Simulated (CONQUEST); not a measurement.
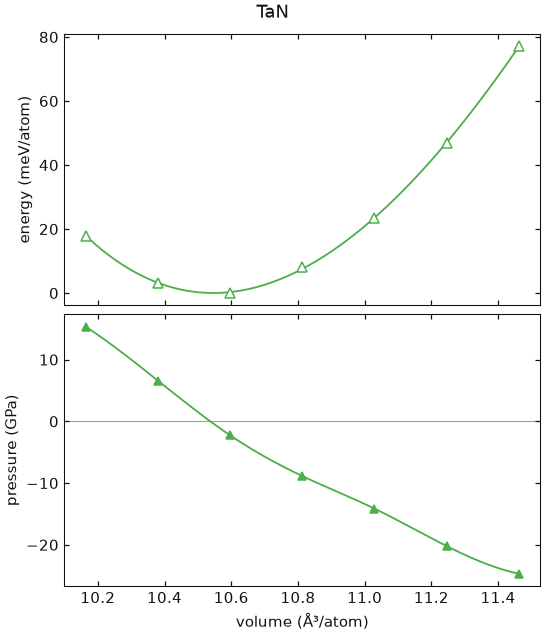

The picture above shows the energy and pressure against volume for TaN, space group Fm-3m (No. 225).

Cell as given: a = 3.127 Å, b = 3.127 Å, c = 4.423 Å, α = 90.00°, β = 90.00°, γ = 90.00°; 4 atoms.

Computed with CONQUEST 1.3: DFT in numerical atomic orbitals with pseudopotentials, no spin polarisation; energies at scaled volumes of the given cell, shape and fractions fixed, counted from the fit's minimum, third-order Birch-Murnaghan fit. Level: PBEsol.

| setting | value |
| --- | --- |
| k mesh | 9×9×6 |
| occupations | Fermi–Dirac |
| smearing width | 0.05 eV |
| potentials | PseudoDojo NC PBEsol |
| program settings | basis DZP, grid points 36,36,48 |

### What equilibrium volume and bulk modulus follow from the curve?

A third-order Birch–Murnaghan fit gives V0 = 10.55 Å³/atom, B0 = 379 GPa and B′ = 6.2.

### How does the pressure vary with volume?

It falls from 15.31 GPa at volume 10.16 Å³/atom to −24.68 GPa at 11.46 Å³/atom, and changes sign near 10.54 Å³/atom.

Time and hardware: the PBEsol equation of state behind this took 34 min (wall time) on one thread of Intel Xeon Platinum 8488C (Sapphire Rapids). The host was shared with other jobs.
